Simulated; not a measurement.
# F_i (void) (−1) in a 72-atom cell of GaN (P6_3mc), part 2 of 2

Wanted: the geometry of F_i (void) at charge −1 in GaN (P6_3mc), and the states that it brings. We take a cell of 72 host atoms with 1 F put in.

Plane-wave PAW DFT, r2SCAN; relaxation and single points of a defect supercell at fixed charge in a uniform background.

So far: Set-up; Geometry, r2SCAN.

**3. Single point on the relaxed structure**

Level of this step: plane-wave PAW DFT, r2SCAN; single point of a charged defect supercell on the structure relaxed with r2SCAN; PAW set soft_1.

Defect states can disperse in a cell of this size, so the energy is taken again at a 2×2×2 shifted mesh, on the relaxed structure. This run also reports how far each state near the gap is spread.

The sampling is now a 2×2×2 shifted mesh.

qm1.point/input.yaml

```yaml
crystal:
  checkpoint: "../qm1.relax.run"
  host: checkpoint
total_charge: -1
basis:
  ecutwfc: 500
  xc_grid: 2
hamiltonian:
  xc: r2scan
  pseudopotentials: { kind: paw, paw: { folder: soft_1 } }
kpoints:
  mp_grid: { grid: [2, 2, 2], shift: [0.5, 0.5, 0.5] }
scf:
  occupations: { method: fermi_dirac, width: 0.01 }
  max_iter: 100
output:
  forces: true
  eigenvalues: true
  charged_corrections:
    epsilon: [5.83, 5.83, 6.02]
    static_epsilon: [10.1, 10.1, 11.19]
    defect_position: [0.666667, 0.666667, 0.09375]
  eigenstates: { localisation: true }
  populations: true
  band_densities: [{ bands: [v1, v1] }, { bands: [c1, c1] }]
  write_density: true
  write_potential: true
  volumetric_format: npy
checkpoint:
  read: "../qm1.relax.run"
  write: "../qm1.point.run"
  compress: false
  write_wavefunctions: false
  write_every: 100000
```

The run is started by

```console
> dft run input.yaml --threads 4 --pin off --max-ram 15073MiB --backend cpu --events-out ev --progress --plain --runs-dir out
```

Numbers of over 12 decimals in the logs are rounded to 6 here.

The log of the run:

```text
[...]
crystal.checkpoint: the structure is that of <dir>, a `relax` run, at its step 5: its result, under r2scan at a charge of -1 e; 73 atoms read, 0 with a starting moment; crystal.structure_sha256 for this input is
[...]
Crystal: 73 atoms, lattice volume = 818.845 Å³
Basis set: ecut = 500 eV, 20899 PW (Γ), exchange–correlation on 144×144×160 points (8 copies of the dense FFT grid, shifted against one another)
Bands: 401, of which v1, the nominal top of the filled ones, is band 328 counted from 1 (327 counted from 0)
Symmetry: 1 space group operations
[...]
k-points: 4 of 8 (time reversal used)
[...]
Stability of the state it starts from, as read at its close in the unpolarized treatment: not read negative (Ritz values of 1 − χ₀K, real part plus size of imaginary part, from 1.0 to 1.3, by its mixing steps under no symmetry)
[...]
SCF iter   7: F=-151146.212800 eV  HF=-151146.212800 eV  |F-HF|=1.94e-8  |Δ(HF+E_count)|=   3.13e-8  Δρ=3.29e-6  dr2=5.91e-8  dr2_τ=6.10e-9  ethr=1.52e-11  ⟨swp⟩=8.0  Hψ=11133  notcnv=0
SCF 1 converged in 7 iterations: F = -151146.212800 eV  dr2 = 5.91e-8
[...]
SCF converged after 7 iterations
Free energy (F): -151146.212800 eV
[...]
Internal energy: -151146.212800 eV  (E = F + TS)
E sigma→0 (E₀):  -151146.212800 eV
Fermi energy:    11.162745 eV
[...]
--- Forces (eV/Å), atoms counted from 1 ---
  atom   1  Ga    -0.01013719    -0.00139018     0.00632906
  atom   2  Ga     0.00373407    -0.00413388     0.00311166
  [... 30 atoms left out ...]
  atom  33  Ga    -0.00161808    -0.01031297     0.00584711
  [... 2 atoms left out ...]
  atom  36  N      0.01385116     0.03413704    -0.01246367
  [... 1 atom left out ...]
  atom  38  Ga    -0.00517788    -0.00035521    -0.00287200
  [... 2 atoms left out ...]
  atom  41  Ga    -0.00752716    -0.00174891    -0.00681483
  [... 18 atoms left out ...]
  atom  60  N      0.01334491    -0.00938189     0.01920080
  [... 1 atom left out ...]
  atom  62  Ga     0.01192366    -0.00378975     0.01735083
  [... 2 atoms left out ...]
  atom  65  Ga     0.00129451     0.00167070     0.00480579
  [... 2 atoms left out ...]
  atom  68  N     -0.02765549    -0.01790409    -0.00636416
  [... 1 atom left out ...]
  atom  70  Ga     0.00447132     0.00356884    -0.00135639
  [... 2 atoms left out ...]
  atom  73  F      0.00419442    -0.00008244     0.00378410
  max |Σ_I F_I| component: 3.09e-3 eV/Å
[...]
F Makov-Payne    = n/a  (the rows are of the electrons' constant alone; dft place-levels tells what screens the charge)
[...]
--- Band table (eV) ---
[...]
[... further k-points left out ...]
--- Löwdin populations: 73 sites ---
  site symbol       q [e]
     0     Ga     12.1584
     1     Ga     12.1583
  [... 30 atoms left out ...]
    32     Ga     12.1550
  [... 2 atoms left out ...]
    35      N      5.8155
  [... 1 atom left out ...]
    37     Ga     12.1082
  [... 2 atoms left out ...]
    40     Ga     12.1551
  [... 18 atoms left out ...]
    59      N      5.8153
  [... 1 atom left out ...]
    61     Ga     12.1083
  [... 2 atoms left out ...]
    64     Ga     12.1552
  [... 2 atoms left out ...]
    67      N      5.8155
  [... 1 atom left out ...]
    69     Ga     12.1081
  [... 2 atoms left out ...]
    72      F      7.4594
  spilling = 0.001793 (of n_electrons = 656.000000)
--- Band densities, each state counted as filled ---
  window                                       electrons  max residual (eV)  cut levels
  bands: [v1, v1]                               2.000000             2.3e-9           0
  bands: [c1, c1]                               2.000000             1.3e-4           0
```

It took 1.7 min on 4 threads of Intel Xeon Platinum 8559C (Emerald Rapids), shared host; peak memory 7.3 GiB.

The column dr2 measures how far the density is from self-consistency, as an energy; F and HF (Harris–Foulkes) agree once it is small.

Under r2SCAN at a 2×2×2 shifted mesh the largest force component on this structure is 0.03 eV/Å.

From eigenstates.tsv, first k-point; energies on the run's zero. The participation number counts the atoms that a state is spread over, of 73; bands count from 0.

```csv
spin,band,energy (eV),occupation,participation,largest share on,share
both,322,8.982,2.00,40.9,N63,0.06
both,323,9.033,2.00,46.4,N36,0.04
both,324,9.065,2.00,39.5,N47,0.06
both,325,9.100,2.00,28.0,N39,0.10
both,326,9.276,2.00,41.7,N71,0.06
both,327,9.329,2.00,39.5,N47,0.07
both,328,13.450,0.00,69.1,N27,0.02
both,329,14.231,0.00,59.9,N19,0.03
both,330,14.261,0.00,60.4,N43,0.03
both,331,14.513,0.00,67.0,Ga2,0.02
both,332,14.558,0.00,68.6,Ga50,0.02
```

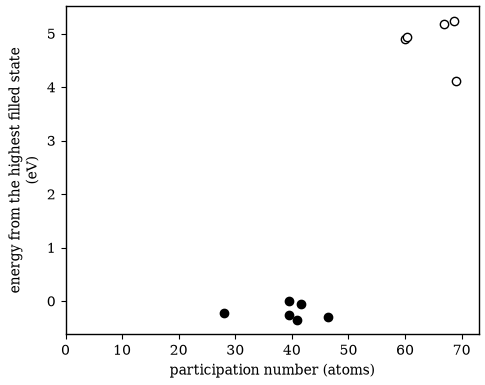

States next to the filling edge at the first k-point: energy against spread. Filled marks are occupied, open marks empty.

Under r2SCAN at the first k-point of a 2×2×2 shifted mesh, the highest filled state is spread over 40 of 73 atoms, and the lowest empty one, 4.12 eV above it, is spread over 69 of 73 atoms.

Löwdin populations of the atoms near the centre, and their excess over far atoms of the same element, which can also hold differences between inequivalent host sites (the log counts sites from 0):

```csv
atom,distance from the centre (Å),electrons,excess
F73,0.20,7.459,-
Ga70,2.06,12.108,-0.049
Ga38,2.06,12.108,-0.049
Ga62,2.06,12.108,-0.049
N36,2.20,5.815,-0.013
N60,2.20,5.815,-0.013
N68,2.20,5.815,-0.013
Ga41,2.43,12.155,-0.002
```

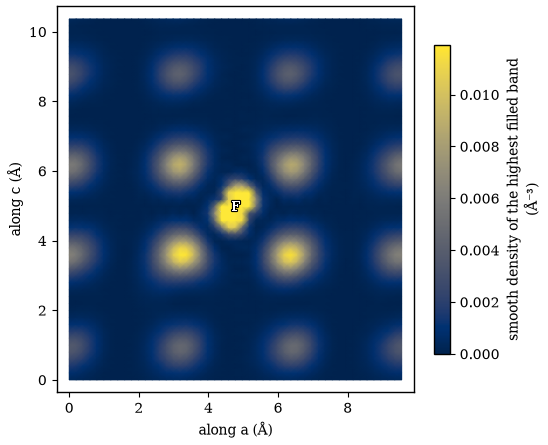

Smooth density of the highest filled band in the ac plane at fractional y = 0.667, through the centre, with atoms of F within 0.45 Å of it.

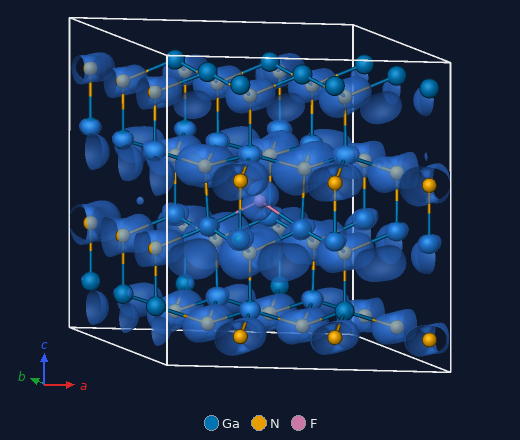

Surface of smooth density of the highest filled band = 0.0052 Å⁻³, which holds about 70 % of the integral of its size. Bonds to atoms that aren't drawn are left out.

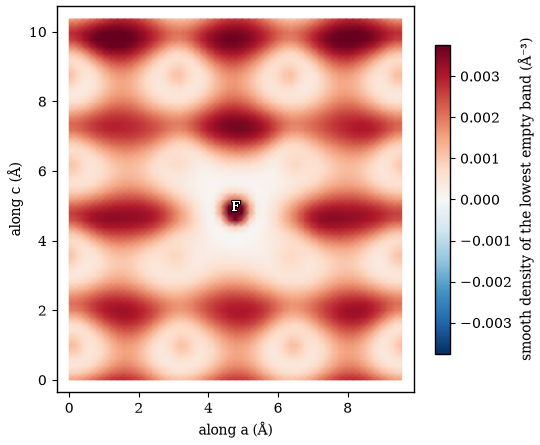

Smooth density of the lowest empty band in the ac plane at fractional y = 0.667, through the centre, with atoms of F within 0.45 Å of it.

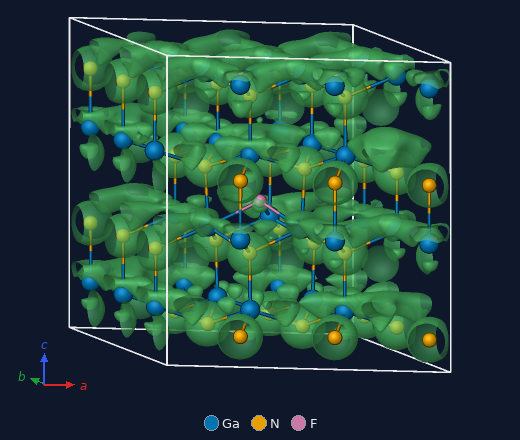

Surfaces of smooth density of the lowest empty band = ±0.0033 Å⁻³, which hold about 50 % of the integral of its size. The two colours are the two signs. Bonds to atoms that aren't drawn are left out.

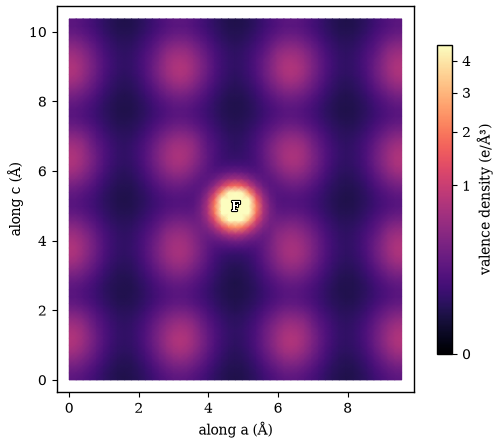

Valence density in the ac plane at fractional y = 0.667, through the centre, with atoms of F within 0.45 Å of it. It is the smooth field of the valence electrons, not physical close to the nuclei. The colour scale is stretched toward low values.

From the caveats of place-levels on the r2SCAN run of this state at a 2×2×2 shifted mesh, each cut to its opening words:

- charge −1: how wide its charge is, is not read beside other atoms or cores, and a band state would take no correction
- charge −1: its displacements don't fall off away from the defect: farther atoms stand 0.021 Å off the host's places

**4. What came out**

```json
{
  "charge": "−1",
  "total moment": "none, the run has no spin polarisation",
  "energy gained in the first finished relaxation of this state as set up": "2.91 eV, from the start as set up",
  "largest displacement from the places given at the start": "0.20 Å",
  "neighbours of F73": "Ga 1.97, Ga 1.97, Ga 1.97, N 2.31, N 2.31, N 2.31 Å",
  "highest filled state at the first k-point": "spread over 40 of 73 atoms",
  "lowest empty state at the first k-point": "4.12 eV above it, spread over 69 of 73 atoms"
}
```

**Reading.** At charge −1 the cell relaxes by 2.91 eV from its start (a figure that depends in part on that start) in its first finished relaxation; after the last one (r2SCAN) atoms stand up to 0.20 Å from the places given at the start; at the first k-point the highest filled state is spread over 40 of 73 atoms and the lowest empty one lies 4.12 eV above it. place-levels (r2SCAN) holds charge −1 at 0 μB, and puts (0/−1) at 0.06 eV above the valence top, with a gap of 2.35 eV. The energy fell by 2.913 eV from the randomly displaced start; against the sites as typed, F73 ends farthest off, by 0.20 Å, once the mean shift is taken out. Against a neutral run at the same places, place-levels reads the difference in charge as wide (3.29 Å where it is widest against the cell, wide from 1.43 Å); the carrier so read can be that of either run. Keep in mind: r2SCAN makes the gap too small and tends to spread out bound carriers.

[Logs are printed without paths, hosts, clocks, repeated set-up lines and the standing remarks that a program may print on its own settings, such as how far it seeks lower states.]

[Hosts, paths, dates, database ids (printed as entryN), source tags and the programs' standing remarks are cut or masked in the printed files.]

[A defect's name tells the site on which it was built; relaxed atoms can leave that site.]

[For some hosts the program warned that the k-mesh of the response run may be too coarse for force constants and the static dielectric constant; such warnings are not shown here.]
